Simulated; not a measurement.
Single-point calculation of Yb2YGa6Ni3 (part 1 of 2)

- system: Yb2YGa6Ni3 (24 atoms in the cell)
- method: DFT PBE, scalar-relativistic, plane waves, PAW, spin-polarised

The structure derives from a Materials Project entry. It belongs to a series of runs on one base structure; here: search for the state of the open shells. Figures and captions count atoms from 1; the log counts them from 0 in places.

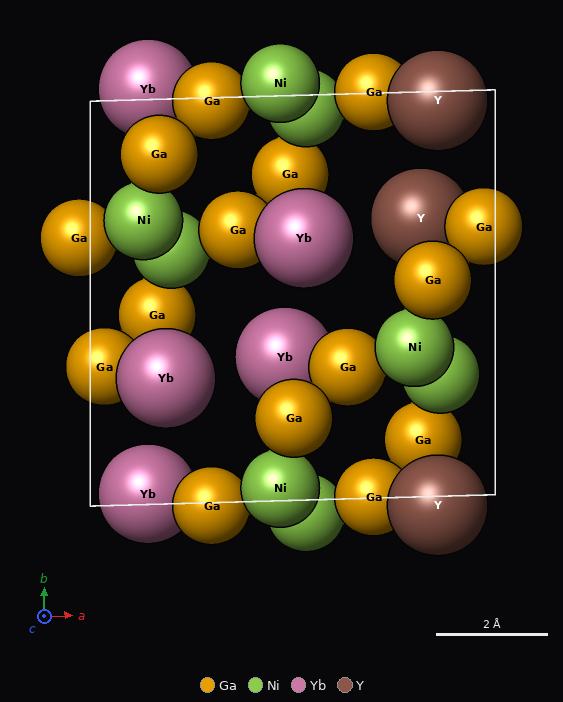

Fig. 1: The structure (spheres-only view of the cell of the calculation, along the c axis). An atom can appear more than once, as a periodic image.

### The input
```yaml
crystal:
  lattice:
    - [6.0864579125, 5.0881668139, 0.0]
    - [6.0864579125, -5.0881668139, 0.0]
    - [4.0576386084, 0.0, -6.8329469102]
  atoms:
    - { symbol: Ga, position: [0.9720625529, 0.6631428117, 0.5573232061] }
    - { symbol: Ga, position: [0.2991582017, 0.9928419286, 0.5560804104] }
    - { symbol: Ga, position: [0.6357078542, 0.3254637555, 0.5525513942] }
    - { symbol: Ga, position: [0.6995483621, 0.0030001126, 0.4449018661] }
    - { symbol: Ga, position: [0.0347064648, 0.3437943459, 0.4405074476] }
    - { symbol: Ga, position: [0.3640079608, 0.6719021, 0.4479624054] }
    - { symbol: Ga, position: [0.8455521227, 0.5345041938, 0.9381441281] }
    - { symbol: Ga, position: [0.1698178365, 0.8643174506, 0.9511514317] }
    - { symbol: Ga, position: [0.5023382295, 0.2028273428, 0.9483224275] }
    - { symbol: Ga, position: [0.8223217506, 0.141028554, 0.0581312914] }
    - { symbol: Ga, position: [0.1647384417, 0.4674840009, 0.0554845078] }
    - { symbol: Ga, position: [0.4932776487, 0.8053681992, 0.0525181612] }
    - { symbol: Ni, position: [0.468850687, 0.0314593246, 0.7520195472] }
    - { symbol: Ni, position: [0.800487827, 0.3700103894, 0.7508095709] }
    - { symbol: Ni, position: [0.1305851712, 0.70189429, 0.7466919061] }
    - { symbol: Ni, position: [0.1998494282, 0.629478419, 0.2530099331] }
    - { symbol: Ni, position: [0.5326569747, 0.9696060095, 0.2490612805] }
    - { symbol: Ni, position: [0.8646231374, 0.3022466785, 0.2526238604] }
    - { symbol: Yb, position: [0.1865474457, 0.3103659749, 0.7494780579], spin: 1.0 }
    - { symbol: Yb, position: [0.5276189197, 0.6465566683, 0.7441968749], spin: 1.0 }
    - { symbol: "Y", position: [0.8577923153, 0.9778944431, 0.7530413131] }
    - { symbol: Yb, position: [0.4801550349, 0.3550004116, 0.250872496], spin: 1.0 }
    - { symbol: "Y", position: [0.8164050599, 0.6878937259, 0.2481169499] }
    - { symbol: Yb, position: [0.1421442786, 0.0263554963, 0.2458302558], spin: 1.0 }
basis:
  ecutwfc: 420
kpoints:
  mp_grid: { grid: [1, 1, 1], shift: [0.0, 0.0, 0.0] }
hamiltonian:
  xc: pbe
scf:
  occupations: { method: gaussian, width: 0.05 }
output:
  forces: true
  stress: true
  eigenvalues: true
  populations: true
  hubbard: { sites: [{ species: Yb, l: f }] }
magnetization:
  spin_polarized: true
```

Hardware: 8 threads of Arm Neoverse V1, 24 GiB of memory available, shared host.

Launched with:
```bash
dft run input.yaml --threads 8 --pin off --max-ram 14336MiB --backend cpu --events-out ev --progress --plain --runs-dir out
```

### What the program printed
```
Warning: where an SCF of this run starts from atoms to list the orders of its open shells, Yb (sites 18, 19, 21, 23, from 0) starts with 0.44 μB on its 4f shell and 0.44 μB on its 5d shell, in the place of the 1.00 μB that the deck gives it: its open shells can hold no more by Hund's first rule. To start from spheres of the given moment, type scf.initial_density.shell_occupations: []
Yb: projections on atomic orbitals take those of the free atom [Kr 4d10] 4f14 5s2 5p6 5d0 6s2, of charge +0.00 (hamiltonian.pseudopotentials.projection_atoms); the dataset's partial waves leave at most 1.5e-4 of an orbital's norm unspanned inside its sphere
Engine: dft, aarch64-unknown-linux-gnu
Pseudopotentials: kind: paw
Pseudopotential: Ga, paw, valence charge 13, recommended cutoff 420 eV (normal), Ga.paw
Pseudopotential: Ni, paw, valence charge 18, recommended cutoff 420 eV (normal), Ni.paw
Pseudopotential: Yb, paw, valence charge 24, recommended cutoff 420 eV (normal), Yb.paw
Pseudopotential: Y, paw, valence charge 11, recommended cutoff 420 eV (normal), Y.paw
Functional definition: PBE
  parameter kappa = 0.804
  parameter beta = 0.06672455060314922
  exchange = pbe_x(kappa = kappa, mu = beta*pi^2/3)
  correlation = pbe_c(beta = beta)
Crystal: 24 atoms, lattice volume = 423.218 Å³
Basis set: ecut = 420 eV, 8313 PW (Γ), exchange–correlation on 108×108×108 points (8 copies of the dense FFT grid, shifted against one another)
Bands: 232, of which v1, the nominal top of the filled ones, is band 191 counted from 1 (190 counted from 0)
Symmetry: 1 space group operations
Space group: P1 (ITA 1), of the structure as read, at distance tolerance 7.5e-5 Å
Magnetic group: BNS 1.1 (UNI 1), of the structure as read, at distance tolerance 7.5e-5 Å
k-points: 1
Non-local potential: Ga, projectors of the file, l = 0: 2, l = 1: 2, l = 2: 3, l = 3: 1
Non-local potential: Ni, projectors of the file, l = 0: 3, l = 1: 2, l = 2: 3, l = 3: 1
Non-local potential: Yb, projectors of the file, l = 0: 3, l = 1: 2, l = 2: 2, l = 3: 3
Non-local potential: Y, projectors of the file, l = 0: 3, l = 1: 2, l = 2: 2, l = 3: 1
PAW form: soft (Blöchl's): semilocal exchange-correlation on the pseudo side does not see the compensation charge
PAW one-centre angular grid: Ga, 590 points (default); XC on 64 Gauss nodes
PAW one-centre angular grid: Ni, 590 points (default); XC on 64 Gauss nodes
PAW one-centre angular grid: Yb, 590 points (default); XC on 64 Gauss nodes
PAW one-centre angular grid: Y, 590 points (default); XC on 64 Gauss nodes
Initial density: superposition of atomic densities (chi_scale 0.1, normalization cell, long waves kept (reshape's long-wave potential 0.05 eV rms))
Starting moments: Σ|m| = 4 μB on 4 of 24 sites
Initial wavefunctions: pseudopotential atomic-orbital guess
Functional: x = pbe(κ = 0.804, μ = 0.2195149727645171), c = pbe(β = 0.06672455060314922)
SCF iter   1: F=—  HF=-143320.260826 eV  |F-HF|=—  |Δ(HF+E_count)|=         —  Δρ=3.53e-2 (↑3.53e-2 ↓2.11e-2)  dr2=3.03e1  dr2_m=7.39e-1  M=0.779 μB ∫|m|=1.176 μB  β_m=0.30  ethr=3.10e-3  ⟨swp⟩=5.5  Hψ=1949  notcnv=0  defer=6
Mixer restart at iter 1: flushing history
preconditioner: auto → Kerker (q_TF=auto, 2.682 Å⁻¹)  [metal: Δε(μ)=0.043 eV  Ē_g=11.776 eV  σ=0.050 eV  W_gap=0.43  n_scr=140 (ndim 8)  ℏωp=32.4 eV  f_vac=0.000  D(μ)=30.26/eV (n_scr^D=332)]
spin=Collinear: Kerker preconditioning applied to the charge; magnetization (m = ρ↑ − ρ↓) channel mixes plain (no charge-response kernel on spin).
SCF iter   2: F=—  HF=-143319.869734 eV  |F-HF|=—  |Δ(HF+E_count)|=   3.91e-1  Δρ=2.32e-2 (↑2.32e-2 ↓1.94e-2)  dr2=1.87e1  dr2_m=2.73e-1  M=0.994 μB ∫|m|=1.285 μB  β_m=0.44  ethr=3.10e-3  ⟨swp⟩=3.5  Hψ=614  notcnv=0  defer=67
SCF iter   3: F=—  HF=-143324.487868 eV  |F-HF|=—  |Δ(HF+E_count)|=    4.62e0  Δρ=1.42e-2 (↑1.42e-2 ↓1.12e-2)  dr2=8.43e0  dr2_m=3.22e-2  M=1.438 μB ∫|m|=1.548 μB  β_m=0.53  ethr=3.10e-3  ⟨swp⟩=3.0  Hψ=697  notcnv=0  defer=62
SCF iter   4: F=—  HF=-143325.021813 eV  |F-HF|=—  |Δ(HF+E_count)|=   5.34e-1  Δρ=1.46e-2 (↑1.46e-2 ↓7.55e-3)  dr2=3.40e0  dr2_m=8.73e-2  M=2.241 μB ∫|m|=2.270 μB  β_m=0.58  ethr=2.21e-3  ⟨swp⟩=3.0  Hψ=662  notcnv=0  defer=62
SCF iter   5: F=—  HF=-143324.203246 eV  |F-HF|=—  |Δ(HF+E_count)|=   8.19e-1  Δρ=7.26e-3 (↑4.10e-3 ↓7.26e-3)  dr2=3.43e-1  dr2_m=2.42e-2  M=2.657 μB ∫|m|=2.700 μB  β_m=0.62  ethr=8.90e-4  ⟨swp⟩=3.0  Hψ=952  notcnv=0  defer=62
SCF iter   6: F=—  HF=-143324.567055 eV  |F-HF|=—  |Δ(HF+E_count)|=   3.64e-1  Δρ=5.30e-3 (↑1.80e-3 ↓5.30e-3)  dr2=1.12e-1  dr2_m=2.68e-2  M=2.858 μB ∫|m|=2.906 μB  β_m=0.81  ethr=8.98e-5  ⟨swp⟩=3.0  Hψ=869  notcnv=0  defer=62
SCF iter   7: F=—  HF=-143324.750401 eV  |F-HF|=—  |Δ(HF+E_count)|=   1.83e-1  Δρ=7.58e-3 (↑4.77e-3 ↓7.58e-3)  dr2=4.69e-1  dr2_m=1.98e-2  M=2.974 μB ∫|m|=3.028 μB  β_m=0.44  ethr=2.94e-5  ⟨swp⟩=3.0  Hψ=946  notcnv=0  defer=62  recentre
SCF iter   8: F=—  HF=-143324.710208 eV  |F-HF|=—  |Δ(HF+E_count)|=   4.02e-2  Δρ=2.71e-3 (↑2.71e-3 ↓2.50e-3)  dr2=6.62e-2  dr2_m=8.77e-3  M=2.983 μB ∫|m|=3.036 μB  β_m=0.62  ethr=2.94e-5  ⟨swp⟩=3.0  Hψ=932  notcnv=0  defer=62
SCF iter   9: F=—  HF=-143324.747004 eV  |F-HF|=—  |Δ(HF+E_count)|=   3.68e-2  Δρ=1.96e-3 (↑1.33e-3 ↓1.96e-3)  dr2=3.54e-2  dr2_m=2.11e-3  M=3.150 μB ∫|m|=3.209 μB  β_m=0.79  ethr=1.73e-5  ⟨swp⟩=2.0  Hψ=934  notcnv=0  defer=62
SCF iter  10: F=—  HF=-143324.757971 eV  |F-HF|=—  |Δ(HF+E_count)|=   1.10e-2  Δρ=1.52e-3 (↑1.47e-3 ↓1.52e-3)  dr2=2.58e-2  dr2_m=6.06e-4  M=3.354 μB ∫|m|=3.414 μB  β_m=0.61  ethr=9.28e-6  ⟨swp⟩=2.0  Hψ=856  notcnv=0  defer=62
SCF iter  11: F=—  HF=-143324.754320 eV  |F-HF|=—  |Δ(HF+E_count)|=   3.65e-3  Δρ=6.05e-4 (↑4.80e-4 ↓6.05e-4)  dr2=2.98e-3  dr2_m=4.36e-4  M=3.378 μB ∫|m|=3.438 μB  β_m=0.65  ethr=6.74e-6  ⟨swp⟩=2.0  Hψ=901  notcnv=0  defer=62
SCF iter  12: F=—  HF=-143324.755123 eV  |F-HF|=—  |Δ(HF+E_count)|=   8.02e-4  Δρ=4.54e-4 (↑3.29e-4 ↓4.54e-4)  dr2=8.76e-4  dr2_m=3.68e-4  M=3.479 μB ∫|m|=3.540 μB  β_m=0.82  ethr=7.79e-7  ⟨swp⟩=2.0  Hψ=879  notcnv=0  defer=62
SCF iter  13: F=—  HF=-143324.756368 eV  |F-HF|=—  |Δ(HF+E_count)|=   1.25e-3  Δρ=6.76e-4 (↑6.76e-4 ↓6.34e-4)  dr2=4.55e-3  dr2_m=2.08e-4  M=3.583 μB ∫|m|=3.645 μB  β_m=0.82  ethr=2.29e-7  ⟨swp⟩=3.0  Hψ=1015  notcnv=0  defer=62  recentre
SCF iter  14: F=—  HF=-143324.756605 eV  |F-HF|=—  |Δ(HF+E_count)|=   2.38e-4  Δρ=3.50e-4 (↑3.50e-4 ↓2.52e-4)  dr2=9.50e-4  dr2_m=1.09e-4  M=3.639 μB ∫|m|=3.702 μB  β_m=0.72  ethr=2.29e-7  ⟨swp⟩=3.0  Hψ=1064  notcnv=0  defer=62
SCF iter  15: F=—  HF=-143324.756911 eV  |F-HF|=—  |Δ(HF+E_count)|=   3.05e-4  Δρ=1.75e-4 (↑1.75e-4 ↓1.09e-4)  dr2=2.64e-4  dr2_m=3.31e-5  M=3.765 μB ∫|m|=3.832 μB  β_m=0.58  ethr=2.29e-7  ⟨swp⟩=3.0  Hψ=889  notcnv=0  defer=62
SCF iter  16: F=—  HF=-143324.756746 eV  |F-HF|=—  |Δ(HF+E_count)|=   1.64e-4  Δρ=8.74e-5 (↑5.82e-5 ↓8.74e-5)  dr2=5.40e-5  dr2_m=8.89e-6  M=3.736 μB ∫|m|=3.802 μB  β_m=0.56  ethr=6.90e-8  ⟨swp⟩=2.0  Hψ=847  notcnv=0  defer=62
SCF iter  17: F=—  HF=-143324.756749 eV  |F-HF|=—  |Δ(HF+E_count)|=   2.55e-6  Δρ=3.95e-5 (↑3.95e-5 ↓3.11e-5)  dr2=1.32e-5  dr2_m=2.71e-6  M=3.750 μB ∫|m|=3.816 μB  β_m=0.78  ethr=1.41e-8  ⟨swp⟩=2.0  Hψ=803  notcnv=0  defer=62
SCF iter  18: F=—  HF=-143324.756757 eV  |F-HF|=—  |Δ(HF+E_count)|=   8.38e-6  Δρ=4.48e-5 (↑4.48e-5 ↓4.43e-5)  dr2=2.27e-5  dr2_m=6.26e-7  M=3.753 μB ∫|m|=3.820 μB  β_m=0.58  ethr=3.46e-9  ⟨swp⟩=3.0  Hψ=871  notcnv=0  defer=62
SCF iter  19: F=—  HF=-143324.756754 eV  |F-HF|=—  |Δ(HF+E_count)|=   3.83e-6  Δρ=2.50e-5 (↑2.46e-5 ↓2.50e-5)  dr2=7.94e-6  dr2_m=4.68e-8  M=3.751 μB ∫|m|=3.818 μB  β_m=0.50  ethr=3.46e-9  ⟨swp⟩=2.5  Hψ=871  notcnv=0  defer=62
SCF iter  20: F=—  HF=-143324.756753 eV  |F-HF|=—  |Δ(HF+E_count)|=   9.32e-7  Δρ=1.21e-5 (↑8.78e-6 ↓1.21e-5)  dr2=1.76e-6  dr2_m=2.51e-8  M=3.752 μB ∫|m|=3.818 μB  β_m=0.48  ethr=2.08e-9  ⟨swp⟩=2.0  Hψ=835  notcnv=0  defer=62
SCF iter  21: F=—  HF=-143324.756752 eV  |F-HF|=—  |Δ(HF+E_count)|=   2.66e-7  Δρ=6.05e-6 (↑6.05e-6 ↓5.19e-6)  dr2=3.68e-7  dr2_m=2.17e-8  M=3.752 μB ∫|m|=3.819 μB  β_m=0.50  ethr=4.61e-10  ⟨swp⟩=2.0  Hψ=847  notcnv=0  defer=62
SCF iter  22: F=—  HF=-143324.756752 eV  |F-HF|=—  |Δ(HF+E_count)|=   3.53e-8  Δρ=3.01e-6 (↑3.01e-6 ↓2.30e-6)  dr2=1.14e-7  dr2_m=1.10e-8  M=3.752 μB ∫|m|=3.818 μB  β_m=0.75  ethr=9.63e-11  ⟨swp⟩=2.0  Hψ=831  notcnv=0  defer=62
SCF iter  23: F=—  HF=-143324.756752 eV  |F-HF|=—  |Δ(HF+E_count)|=   3.66e-8  Δρ=2.05e-6 (↑1.94e-6 ↓2.05e-6)  dr2=6.28e-8  dr2_m=9.08e-10  M=3.751 μB ∫|m|=3.818 μB  β_m=0.60  ethr=2.99e-11  ⟨swp⟩=2.0  Hψ=820  notcnv=0  defer=62
SCF iter  24: F=—  HF=-143324.756752 eV  |F-HF|=—  |Δ(HF+E_count)|=   1.71e-8  Δρ=1.56e-6 (↑1.08e-6 ↓1.56e-6)  dr2=2.45e-8  dr2_m=3.51e-10  M=3.751 μB ∫|m|=3.818 μB  β_m=0.51  ethr=1.64e-11  ⟨swp⟩=2.5  Hψ=858  notcnv=0  defer=62
SCF iter  25: F=—  HF=-143324.756752 eV  |F-HF|=—  |Δ(HF+E_count)|=   4.37e-9  Δρ=9.03e-7 (↑6.65e-7 ↓9.03e-7)  dr2=6.77e-9  dr2_m=2.27e-10  M=3.751 μB ∫|m|=3.818 μB  β_m=0.52  ethr=6.41e-12  ⟨swp⟩=2.0  Hψ=845  notcnv=0  defer=62
iter 26 did not close the SCF: its close was put off for a magnetic moment that had not settled (scf_convergence_deferred on its scf_iter line)
SCF iter  26: F=-143324.756752 eV  HF=-143324.756752 eV  |F-HF|=7.42e-8  |Δ(HF+E_count)|=   6.81e-9  Δρ=3.30e-6 (↑1.10e-6 ↓3.30e-6)  dr2=6.75e-8  dr2_m=7.74e-9  M=3.751 μB ∫|m|=3.818 μB  β_m=0.52  ethr=1.77e-12  ⟨swp⟩=11.0  Hψ=2709  notcnv=0
iter 27 did not close the SCF: its close was put off for a magnetic moment that had not settled (scf_convergence_deferred on its scf_iter line)
SCF iter  27: F=-143324.756752 eV  HF=-143324.756752 eV  |F-HF|=6.59e-8  |Δ(HF+E_count)|=   1.40e-9  Δρ=2.95e-6 (↑4.94e-7 ↓2.95e-6)  dr2=5.49e-8  dr2_m=6.23e-9  M=3.751 μB ∫|m|=3.818 μB  β_m=0.56  ethr=1.77e-12  ⟨swp⟩=2.0  Hψ=1608  notcnv=0
iter 28 did not close the SCF: its close was put off for a magnetic moment that had not settled (scf_convergence_deferred on its scf_iter line)
SCF iter  28: F=-143324.756752 eV  HF=-143324.756752 eV  |F-HF|=3.97e-8  |Δ(HF+E_count)|=  6.69e-10  Δρ=2.28e-6 (↑4.32e-7 ↓2.28e-6)  dr2=3.26e-8  dr2_m=3.62e-9  M=3.751 μB ∫|m|=3.818 μB  β_m=0.56  ethr=1.77e-12  ⟨swp⟩=2.0  Hψ=1345  notcnv=0
SCF iter  29: F=-143324.756752 eV  HF=-143324.756752 eV  |F-HF|=1.24e-8  |Δ(HF+E_count)|=  9.02e-10  Δρ=1.21e-6 (↑2.98e-7 ↓1.21e-6)  dr2=1.03e-8  dr2_m=9.98e-10  M=3.751 μB ∫|m|=3.818 μB  ethr=1.77e-12  ⟨swp⟩=2.0  Hψ=1064  notcnv=0
SCF 1 converged in 29 iterations: F = -143324.756752 eV  dr2 = 1.03e-8
  greatest PAW one-centre occupation: 1.001 electrons in one spin orbital (limit 2), on the Ni atom at site 17 (counted from 0), in its partial waves of l = 1
```

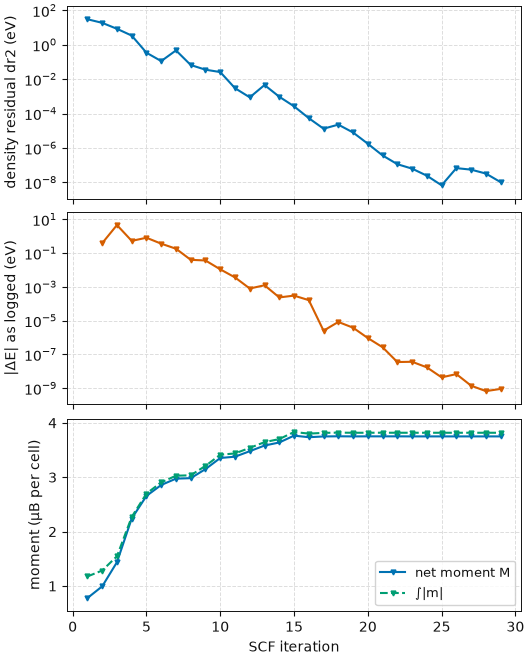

Fig. 2: Convergence of the self-consistent field: density residual dr2, size of the energy change and magnetic moment against the SCF iteration. The residual falls unevenly and jumps up by a factor of two or more 3 times on the way down. The net moment goes from 0.8 to 3.8 μB per cell.

```
SCF converged after 29 iterations
Magnetization: 3.7511 μB (192.8755 up, 189.1245 down)
Absolute magnetization: 3.8088 μB (∫|ρ↑−ρ↓|, with the PAW one-centre terms)
Spin contamination: 0.0081 ħ² per cell (⟨S²⟩ above its minimum at these occupations)
Per-site moments (μB) at R_I (Å): [(0.020946282455538534, 1.0039101417286842), (0.02870043148687861, 1.019513865748741), (0.02882763623400774, 0.9974510038239323), (0.02273065062505796, 1.0223684303206226), (0.028870062353635206, 1.0062298761021997), (0.028525579833282487, 1.0073440165931606), (0.019638572573657746, 1.0085121831434436), (0.029020891242153783, 1.016377906586857), (0.031194993684987675, 1.0121872736092248), (0.022170862986931168, 1.0136504146498129), (0.034375855369592555, 1.0306794564654485), (0.02602255274972182, 0.9969258389897206), (0.13604149798054885, 0.9969258389897206), (0.1466393572039177, 1.0136504146498129), (0.1694564566478948, 1.0039101417286842), (0.14329712277737408, 1.0062298761021997), (0.16930550753279155, 1.0121872736092248), (0.15634302329880118, 0.9974510038239323), (0.18845833034046583, 1.1779970634897396), (0.18466945254603687, 1.1533024770919684), (0.127217621589584, 1.1521349928575881), (0.19181492174131864, 1.1644860719449448), (0.13236497160967864, 1.1868353679112458), (0.18359408694712986, 1.1617204906224703)]
Free energy (F): -143324.756752 eV
Harris-Foulkes:  -143324.756752 eV  (|F-HF|=1.24e-8)
Internal energy: -143324.736122 eV  (E = F + TS)
E sigma→0 (E₀):  -143324.746437 eV
Entropy (-TS):   -0.020630 eV (-0.860 meV/atom)
Fermi energy:    13.401757 eV
--- Per-component energies (eV) ---
  E_band       = -1966.462631
  E_kinetic    = 5156.269147
  E_local      = -71648.308497  (includes V_loc(G=0)·N_el)
  E_nonlocal   = 11171.857936
  E_hartree    = 31822.440804
  E_xc         = -2358.928227
  E_vxc        = -2591.508981  (∫ρ·V_xc dr)
  E_paw        = -68692.234729  (= ΣΔE_a)
  E_vpaw       = -7699.661815  (= ΣTr[D̂ρ^β])
  E_aug_tail   = 0.001539  (compensation charges beyond the density's cutoff)
  E_ewald      = -48775.834095
  E_smearing   = -0.020630  (= −TS)
  E_closure    = -0.000000  (closes the sum)
  Σ components = -143324.756752   (vs F -143324.756752, Δ=0.00e0)
```

Time and hardware: the PBE single point behind this (24 atoms in its input) took 14 s on 8 threads of Arm Neoverse V1. The machine was shared, and the program was a development build.
